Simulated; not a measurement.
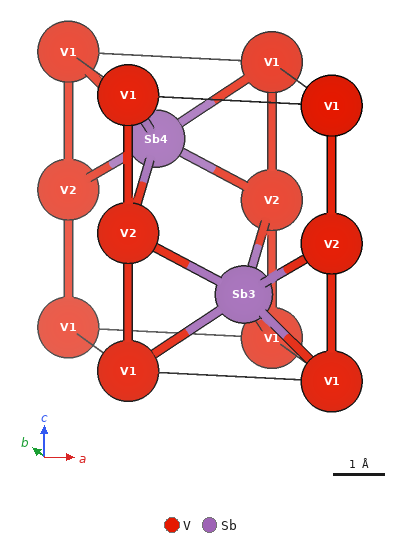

Fig. 1: The input geometry (ball-and-stick view of the cell of the calculation, seen slightly off an axis; atoms are numbered from 1 in the order of the input). Near neighbours in the crystal (not all of them lie inside the picture): V has 6 Sb at 2.77 Å and 2 V at 2.80 Å; Sb has 6 V at 2.77 Å.

## Single-point calculation, with input and output: VSb

The run: single-point calculation of VSb (P6₃/mmc, 4 atoms in the cell). Method and program: DFT PBEsol, scalar-relativistic, plane waves, PAW, spin-polarised.

The structure derives from a Materials Project entry. It belongs to a series of runs on one base structure; here: large parallel starting moments. Figures and captions count atoms from 1; the log counts them from 0 in places.

The input
```yaml
crystal:
  lattice:
    - [4.1400578263, 0.0, 0.0]
    - [-2.0700289132, 3.5853952507, 0.0]
    - [0.0, 0.0, 5.590919]
  atoms:
    - { symbol: V, position: [0.0, 0.0, 0.0], spin: 3.5 }
    - { symbol: V, position: [0.0, 0.0, 0.5], spin: 3.5 }
    - { symbol: Sb, position: [0.6666666667, 0.3333333333, 0.25] }
    - { symbol: Sb, position: [0.3333333333, 0.6666666667, 0.75] }
basis:
  ecutwfc: 420
kpoints:
  mp_grid: { grid: [12, 12, 8] }
hamiltonian:
  xc: pbesol
scf:
  occupations: { method: gaussian, width: 0.1 }
  lower_state_search: "off"
output:
  forces: true
  stress: true
  eigenvalues: true
  populations: true
  write_density: true
  write_potential: true
  elf: true
  volumetric_format: npy
magnetization:
  spin_polarized: true
```

Hardware: 1 thread of Arm Neoverse V2, 24 GiB of memory available, shared host.

Launched with:
```bash
dft run input.yaml --threads 1 --pin off --max-ram 2560MiB --backend cpu --events-out ev --progress --plain --runs-dir out
```

What the program printed
```
Engine: dft, aarch64-unknown-linux-gnu
Pseudopotentials: kind: paw
Pseudopotential: V, paw, valence charge 13, recommended cutoff 420 eV (normal), V.paw
Pseudopotential: Sb, paw, valence charge 15, recommended cutoff 420 eV (normal), Sb.paw
Functional definition: PBEsol
  exchange = pbesol_x
  correlation = pbesol_c
Crystal: 4 atoms, lattice volume = 82.990 Å³
Basis set: ecut = 420 eV, 1615 PW (Γ), exchange–correlation on 60×60×80 points (8 copies of the dense FFT grid, shifted against one another)
Bands: 38, of which v1, the nominal top of the filled ones, is band 28 counted from 1 (27 counted from 0)
Symmetry: 24 space group operations
Space group: P63/mmc (ITA 194), of the structure as read, at distance tolerance 4.4e-5 Å
Magnetic group: BNS 194.263 (UNI 1493), of the structure as read, at distance tolerance 4.4e-5 Å
k-points: 95 of 1152
Non-local potential: V, projectors of the file, l = 0: 3, l = 1: 2, l = 2: 3, l = 3: 1
Non-local potential: Sb, projectors of the file, l = 0: 2, l = 1: 2, l = 2: 2, l = 3: 2
PAW form: soft (Blöchl's): semilocal exchange-correlation on the pseudo side does not see the compensation charge
PAW frozen core: V, regenerated for the run's functional, and the local potential with it (the file was generated under x = pbe(κ = 0.804, μ = 0.2195149727645171), c = pbe(β = 0.06672455060314922))
PAW frozen core: Sb, regenerated for the run's functional, and the local potential with it (the file was generated under x = pbe(κ = 0.804, μ = 0.2195149727645171), c = pbe(β = 0.06672455060314922))
PAW one-centre angular grid: V, 590 points (default); XC on 64 Gauss nodes
PAW one-centre angular grid: Sb, 590 points (default); XC on 64 Gauss nodes
Initial density: superposition of atomic densities (chi_scale 0.1, normalization cell)
Starting moments: Σ|m| = 7 μB on 2 of 4 sites
Initial wavefunctions: pseudopotential atomic-orbital guess
Functional: x = pbesol(κ = 0.804, μ = 0.12345679012345678), c = pbesol(β = 0.046)
SCF iter   1: F=—  HF=-18585.617964 eV  |F-HF|=—  |Δ(HF+E_count)|=         —  Δρ=8.25e-2 (↑6.03e-2 ↓8.25e-2)  dr2=2.51e0  dr2_m=3.69e0  M=4.163 μB ∫|m|=4.917 μB  β_m=0.30  ethr=3.10e-3  ⟨swp⟩=6.0  Hψ=27436  notcnv=0
preconditioner: auto → Kerker (q_TF=auto, 2.555 Å⁻¹)  [metal: Δε(μ)=0.005 eV  Ē_g=6.535 eV  σ=0.100 eV  W_gap=0.03  n_scr=22 (ndim 8)  ℏωp=18.2 eV  f_vac=0.000  D(μ)=4.19/eV (n_scr^D=34)]
spin=Collinear: Kerker preconditioning applied to the charge; magnetization (m = ρ↑ − ρ↓) channel mixes plain (no charge-response kernel on spin).
SCF iter   2: F=—  HF=-18585.987094 eV  |F-HF|=—  |Δ(HF+E_count)|=   3.69e-1  Δρ=6.20e-2 (↑6.20e-2 ↓5.93e-2)  dr2=7.20e-1  dr2_m=2.70e0  M=3.813 μB ∫|m|=4.499 μB  β_m=0.30  ethr=3.10e-3  ⟨swp⟩=2.0  Hψ=10215  notcnv=0  defer=398
SCF iter   3: F=—  HF=-18586.239887 eV  |F-HF|=—  |Δ(HF+E_count)|=   2.53e-1  Δρ=4.94e-2 (↑4.94e-2 ↓4.49e-2)  dr2=3.08e-1  dr2_m=1.64e0  M=3.646 μB ∫|m|=4.302 μB  β_m=0.30  ethr=1.29e-3  ⟨swp⟩=2.0  Hψ=8250  notcnv=0  defer=398
SCF iter   4: F=—  HF=-18586.373174 eV  |F-HF|=—  |Δ(HF+E_count)|=   1.33e-1  Δρ=3.56e-2 (↑3.34e-2 ↓3.56e-2)  dr2=1.77e-2  dr2_m=9.03e-1  M=3.558 μB ∫|m|=4.202 μB  β_m=0.30  ethr=5.50e-4  ⟨swp⟩=2.1  Hψ=13353  notcnv=0  defer=398
SCF iter   5: F=—  HF=-18586.492100 eV  |F-HF|=—  |Δ(HF+E_count)|=   1.19e-1  Δρ=2.98e-2 (↑2.98e-2 ↓2.73e-2)  dr2=1.81e-2  dr2_m=6.17e-1  M=3.409 μB ∫|m|=4.018 μB  β_m=0.30  ethr=3.16e-5  ⟨swp⟩=2.2  Hψ=12777  notcnv=0  defer=395
SCF iter   6: F=—  HF=-18586.568586 eV  |F-HF|=—  |Δ(HF+E_count)|=   7.65e-2  Δρ=2.22e-2 (↑2.16e-2 ↓2.22e-2)  dr2=1.35e-3  dr2_m=3.65e-1  M=3.339 μB ∫|m|=3.925 μB  β_m=0.30  ethr=3.16e-5  ⟨swp⟩=2.0  Hψ=12171  notcnv=0  defer=395
SCF iter   7: F=—  HF=-18586.616072 eV  |F-HF|=—  |Δ(HF+E_count)|=   4.75e-2  Δρ=1.82e-2 (↑1.82e-2 ↓1.75e-2)  dr2=1.18e-3  dr2_m=2.42e-1  M=3.255 μB ∫|m|=3.812 μB  β_m=0.30  ethr=2.41e-6  ⟨swp⟩=2.0  Hψ=12542  notcnv=0  defer=392
SCF iter   8: F=—  HF=-18586.646639 eV  |F-HF|=—  |Δ(HF+E_count)|=   3.06e-2  Δρ=1.44e-2 (↑1.44e-2 ↓1.42e-2)  dr2=4.14e-4  dr2_m=1.55e-1  M=3.195 μB ∫|m|=3.727 μB  β_m=0.30  ethr=2.10e-6  ⟨swp⟩=2.0  Hψ=11573  notcnv=0  defer=392
SCF iter   9: F=—  HF=-18586.666518 eV  |F-HF|=—  |Δ(HF+E_count)|=   1.99e-2  Δρ=1.20e-2 (↑1.20e-2 ↓1.13e-2)  dr2=6.47e-4  dr2_m=1.03e-1  M=3.140 μB ∫|m|=3.650 μB  β_m=0.30  ethr=7.40e-7  ⟨swp⟩=2.0  Hψ=12380  notcnv=0  defer=387
Mixer restart at iter 9: flushing history
spin-set hold released at iteration 9 (site moments contracting): the magnetisation degrees of freedom join the quasi-Newton model from the next iteration; the mixer history was flushed
SCF iter  10: F=—  HF=-18586.679668 eV  |F-HF|=—  |Δ(HF+E_count)|=   1.32e-2  Δρ=9.76e-3 (↑9.76e-3 ↓9.29e-3)  dr2=6.77e-4  dr2_m=6.88e-2  M=3.092 μB ∫|m|=3.584 μB  β_m=0.49  ethr=7.40e-7  ⟨swp⟩=2.0  Hψ=11566  notcnv=0  defer=387
SCF iter  11: F=—  HF=-18586.706086 eV  |F-HF|=—  |Δ(HF+E_count)|=   2.64e-2  Δρ=3.19e-3 (↑3.19e-3 ↓2.86e-3)  dr2=5.55e-4  dr2_m=6.84e-3  M=2.908 μB ∫|m|=3.328 μB  β_m=0.82  ethr=7.40e-7  ⟨swp⟩=3.0  Hψ=13944  notcnv=0  defer=385
SCF iter  12: F=—  HF=-18586.710068 eV  |F-HF|=—  |Δ(HF+E_count)|=   3.98e-3  Δρ=4.67e-4 (↑3.45e-4 ↓4.67e-4)  dr2=4.05e-4  dr2_m=5.07e-5  M=2.807 μB ∫|m|=3.183 μB  β_m=0.87  ethr=7.40e-7  ⟨swp⟩=2.5  Hψ=12977  notcnv=0  defer=372
SCF iter  13: F=—  HF=-18586.710199 eV  |F-HF|=—  |Δ(HF+E_count)|=   1.31e-4  Δρ=6.98e-4 (↑6.98e-4 ↓1.63e-4)  dr2=5.21e-4  dr2_m=8.54e-5  M=2.794 μB ∫|m|=3.164 μB  β_m=0.70  ethr=7.22e-7  ⟨swp⟩=2.0  Hψ=12050  notcnv=0  defer=372
SCF iter  14: F=—  HF=-18586.710145 eV  |F-HF|=—  |Δ(HF+E_count)|=   5.40e-5  Δρ=5.30e-5 (↑5.30e-5 ↓4.71e-5)  dr2=1.73e-6  dr2_m=1.41e-6  M=2.785 μB ∫|m|=3.150 μB  β_m=0.85  ethr=7.22e-7  ⟨swp⟩=2.0  Hψ=11625  notcnv=0  defer=372
SCF iter  15: F=—  HF=-18586.710156 eV  |F-HF|=—  |Δ(HF+E_count)|=   1.14e-5  Δρ=1.32e-5 (↑1.32e-5 ↓9.39e-6)  dr2=1.65e-7  dr2_m=7.02e-8  M=2.786 μB ∫|m|=3.151 μB  β_m=0.93  ethr=3.09e-9  ⟨swp⟩=2.0  Hψ=12367  notcnv=0  defer=379
SCF iter  16: F=-18586.710156 eV  HF=-18586.710156 eV  |F-HF|=1.64e-9  |Δ(HF+E_count)|=   5.50e-8  Δρ=3.07e-6 (↑2.69e-6 ↓3.07e-6)  dr2=1.93e-8  dr2_m=3.36e-9  M=2.786 μB ∫|m|=3.151 μB  ethr=1.79e-10  ⟨swp⟩=13.4  Hψ=41511  notcnv=0
SCF 1 converged in 16 iterations: F = -18586.710156 eV  dr2 = 1.93e-8
  greatest PAW one-centre occupation: 0.999 electrons in one spin orbital (limit 2), on the V atom at site 1 (counted from 0), in its partial waves of l = 0
```

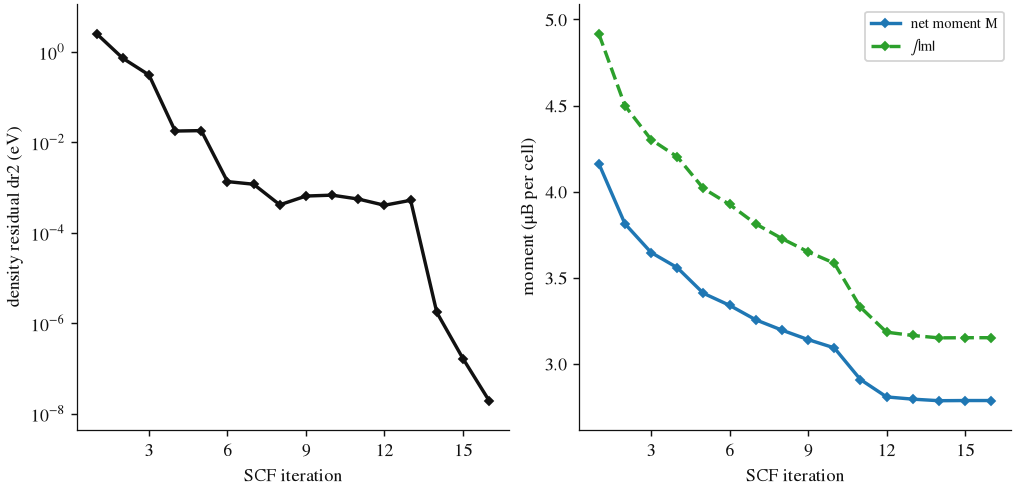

Fig. 2: Convergence of the self-consistent field: density residual dr2 and magnetic moment against the SCF iteration. The residual falls almost steadily, with no more than small rises. The net moment goes from 4.2 to 2.8 μB per cell.

```
SCF converged after 16 iterations
Magnetization: 2.7858 μB (29.3929 up, 26.6071 down)
Absolute magnetization: 3.1578 μB (∫|ρ↑−ρ↓|, with the PAW one-centre terms)
Spin contamination: 0.0576 ħ² per cell (⟨S²⟩ above its minimum at these occupations)
Per-site moments (μB) at R_I (Å): [(1.3022352945897138, 1.1421862105106848), (1.302235294589713, 1.1421862105106848), (-0.06809486251775, 1.1421862105106848), (-0.0680948625177499, 1.1421862105106848)]
Free energy (F): -18586.710156 eV
Harris-Foulkes:  -18586.710156 eV  (|F-HF|=1.64e-9)
Internal energy: -18586.691190 eV  (E = F + TS)
E sigma→0 (E₀):  -18586.700673 eV
Entropy (-TS):   -0.018966 eV (-4.742 meV/atom)
Fermi energy:    12.580414 eV
--- Per-component energies (eV) ---
  E_band       = -645.861813
  E_kinetic    = 1086.801709
  E_local      = -5162.435099  (includes V_loc(G=0)·N_el)
  E_nonlocal   = 648.606956
  E_hartree    = 2348.544216
  E_xc         = -532.578138
  E_vxc        = -521.344131  (∫ρ·V_xc dr)
  E_paw        = -11179.251439  (= ΣΔE_a)
  E_vpaw       = -1394.585659  (= ΣTr[D̂ρ^β])
  E_aug_tail   = 0.000519  (compensation charges beyond the density's cutoff)
  E_ewald      = -5797.342987
  E_core_change = 0.963072  (= ΣΔE_core)
  E_smearing   = -0.018966  (= −TS)
  E_closure    = 0.000000  (closes the sum)
  Σ components = -18586.710156   (vs F -18586.710156, Δ=0.00e0)
--- Forces (eV/Å), atoms counted from 1 ---
  atom   1  V      0.00000000     0.00000000    -0.00000000
  atom   2  V     -0.00000000     0.00000000    -0.00000000
  atom   3  Sb    -0.00000000     0.00000000     0.00000000
  atom   4  Sb     0.00000000    -0.00000000     0.00000000
  max |Σ_I F_I| component: 9.25e-18 eV/Å
--- Stress (GPa, compression-positive) ---
       -4.479956       0.000000       0.000000
        0.000000      -4.479956       0.000000
        0.000000       0.000000      -4.646131
  P = ⅓ Tr σ = -4.5353 GPa (-45.353 kbar)
--- Band table (eV; the first three rows and the last of 190) ---
  k-point 0 ↑: bands = ["-51.8668", "-51.8306", "-25.9003", "-25.9003", "-25.8726", "-25.8647", "-25.8647", "-25.5562", "-15.9152", "-15.9152", "-15.8857", "-15.8829", "-15.8812", "-15.8812", "-15.8622", "-15.8622", "-15.8553", "-15.8553", "1.0911", "4.3554", "7.3849", "9.4971", "9.4971", "10.7335", "11.3717", "11.3717", "12.0651", "12.0651", "13.3972", "13.3972", "13.4266", "13.4266", "15.1401", "15.5625", "15.7561", "16.7726", "16.7726", "18.6582"]
  k-point 1 ↑: bands = ["-51.8654", "-51.8320", "-25.8990", "-25.8990", "-25.8660", "-25.8660", "-25.8608", "-25.5685", "-15.9140", "-15.9140", "-15.8856", "-15.8830", "-15.8828", "-15.8828", "-15.8616", "-15.8616", "-15.8554", "-15.8554", "1.1631", "4.0629", "7.7642", "9.5570", "9.5570", "10.7939", "11.4183", "11.4183", "11.8609", "11.8609", "12.9801", "12.9801", "14.0038", "14.0038", "14.7751", "15.1563", "16.1073", "16.7301", "16.7301", "18.6754"]
  k-point 2 ↑: bands = ["-51.8615", "-51.8359", "-25.8951", "-25.8951", "-25.8699", "-25.8699", "-25.8270", "-25.6033", "-15.9106", "-15.9106", "-15.8870", "-15.8870", "-15.8853", "-15.8832", "-15.8604", "-15.8604", "-15.8559", "-15.8559", "1.3776", "3.4487", "8.6258", "9.7349", "9.7349", "10.9348", "11.3987", "11.3987", "11.5544", "11.5544", "12.6572", "12.6572", "14.1947", "14.3083", "14.6693", "14.6693", "16.5898", "16.5898", "16.6921", "18.7392"]
  k-point 94 ↓: bands = ["-50.5747", "-50.5747", "-24.7226", "-24.7226", "-24.4898", "-24.4898", "-24.4872", "-24.4872", "-15.9229", "-15.9229", "-15.9189", "-15.9189", "-15.8961", "-15.8961", "-15.8714", "-15.8714", "-15.8693", "-15.8693", "3.5502", "3.5502", "8.2495", "8.2495", "9.0775", "9.0775", "11.4036", "11.4036", "13.2288", "13.2288", "13.4735", "13.4735", "14.2279", "14.2279", "14.4938", "14.4938", "17.6025", "17.6025", "19.5142", "19.5142"]
--- Löwdin populations: 4 sites ---
  site symbol       q [e]    m [muB]
     0      V     12.5622     1.5448
     1      V     12.5622     1.5448
     2     Sb     15.2911    -0.1788
     3     Sb     15.2911    -0.1788
  spilling = 0.005241 (of n_electrons = 56.000000)
```

File populations.tsv
```
# site	symbol	l	j	q_up	q_dn
# orbitals = lowdin
# n_electrons = 56.000000
# spilling = 0.005241
0	V	0_3S	-	0.994294	0.994558
0	V	0_4S	-	0.299423	0.269705
0	V	1_3P	-	2.995882	2.996074
0	V	2_3D	-	2.763896	1.248324
1	V	0_3S	-	0.994294	0.994558
1	V	0_4S	-	0.299423	0.269705
1	V	1_3P	-	2.995882	2.996074
1	V	2_3D	-	2.763896	1.248324
2	Sb	0_5S	-	0.812545	0.824585
2	Sb	1_5P	-	1.745572	1.913463
2	Sb	2_4D	-	4.998005	4.996924
3	Sb	0_5S	-	0.812545	0.824585
3	Sb	1_5P	-	1.745572	1.913463
3	Sb	2_4D	-	4.998005	4.996924
```

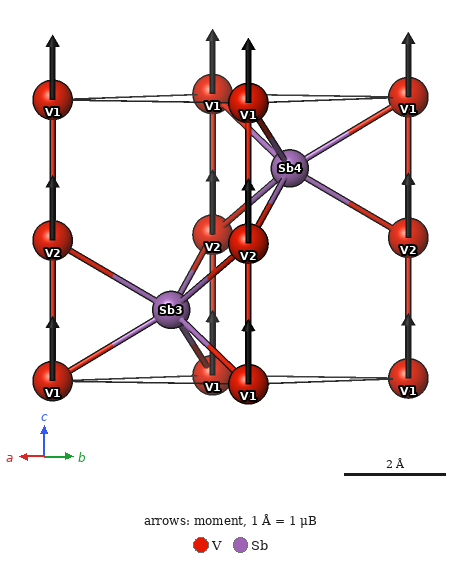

Fig. 3: Magnetic moments of the sites as black arrows (ball-and-stick view of the cell of the calculation, seen at an oblique angle; atoms are numbered from 1 in the order of the input); small moments hardly show. The run is collinear, so the axis drawn is arbitrary. Site moments: V1, V2 (1.30 μB); Sb3, Sb4 (−0.07 μB). They are counted near the atoms and needn't add up to the moment of the cell.

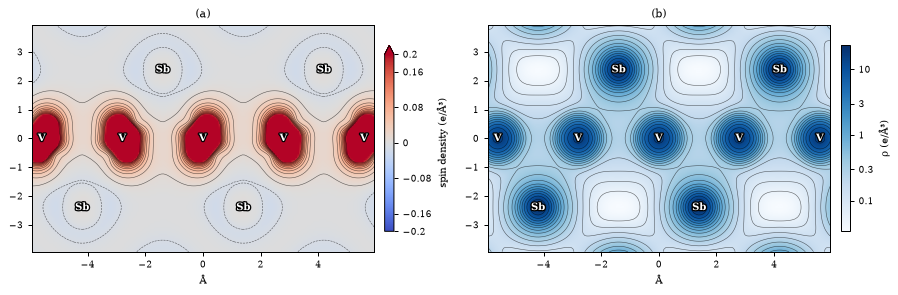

Fig. 4: (a) spin density (up minus down); (b) valence electron density on the (110) plane of the conventional cell. The section cuts through V and Sb sites. V–Sb (2.77 Å): ρ is about 0.32 e/Å³ halfway. V–V (2.80 Å): ρ is about 0.26 e/Å³ halfway. Away from the nuclei the density in this plane falls to 0.03 e/Å³ at its lowest. The cell of the calculation (4 atoms) carries 2.8 μB net. In a PAW calculation such maps are meaningful between the atoms, not at the nuclei.

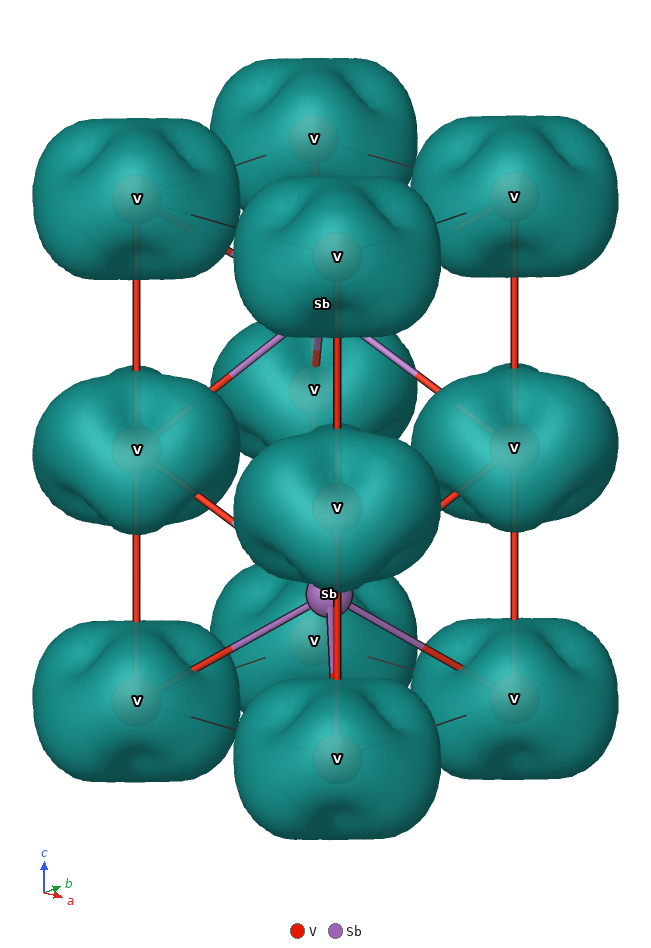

Fig. 5: Isosurface of the magnetisation density (up minus down) at +0.06 e/Å³ (teal), seen slightly off an axis. Sticks mark near contacts. The outline is the cell set on symmetry axes. The cell of the calculation (4 atoms) carries 2.8 μB net.

Summary

```tsv
quantity	value
outcome	converged
space group (tolerance 0.01 Å)	P6₃/mmc (194)
electrons treated	56
free energy	−18586.7102 eV
Fermi energy	12.580 eV
gap on the k-point mesh	none (metallic)
net moment of the cell	2.79 μB
integrated absolute moment	3.16 μB
pressure	−4.54 GPa
largest force (length of the vector)	under 0.001 eV/Å
wall time	46 s
peak memory	0.64 GiB
```
